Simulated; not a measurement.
# How the lattice of GaSb takes up heat

GaSb, cubic, space group F4̄3m (No. 216), a = 6.214 Å. The phonons behind the curve were computed with PBE by linear response on a 4 × 4 × 4 mesh of wavevectors (a plane-wave cutoff of 420 eV and 12 × 12 × 12 k-points), at the computed lattice constants.

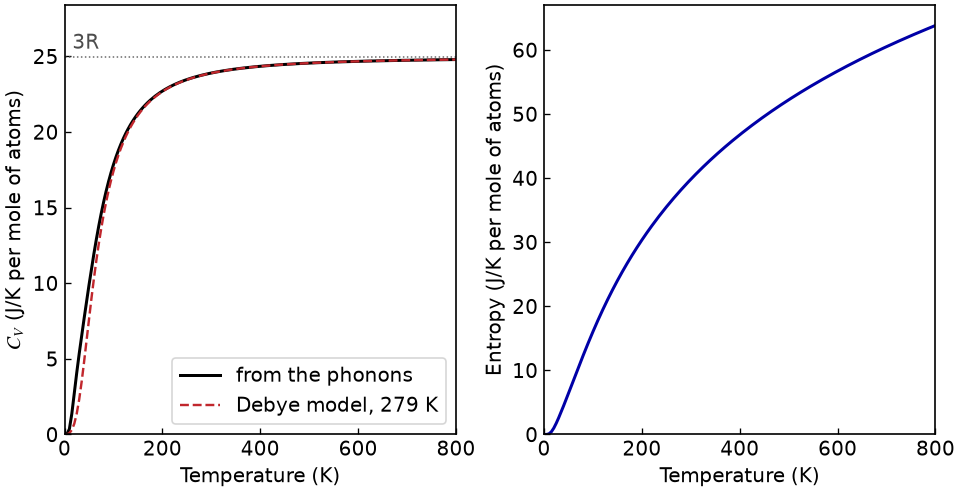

At 300 K the heat capacity is 23.9 J/K per mole of atoms, 96 % of the classical 3R = 24.9. Half of 3R is reached at 63 K and 90 % at 188 K. The highest phonon frequency is 214 cm⁻¹, which corresponds to 308 K: far below that temperature the stiffest modes are hardly excited. The dashed line is a Debye model with 279 K, taken from the second moment of the spectrum. It departs most near 35 K, where it is 3.0 J/K lower than the sum over the computed modes. The vibrational entropy at 300 K is 39.8 J/K per mole of atoms. All of this is harmonic, at constant volume.

The run (DFPT phonons, PBE, GaSb, 2 atoms, k-mesh 12×12×12, cutoff 420 eV, q-mesh 4×4×4) took 5.3 min on 4 threads of Arm Neoverse V2, shared host.
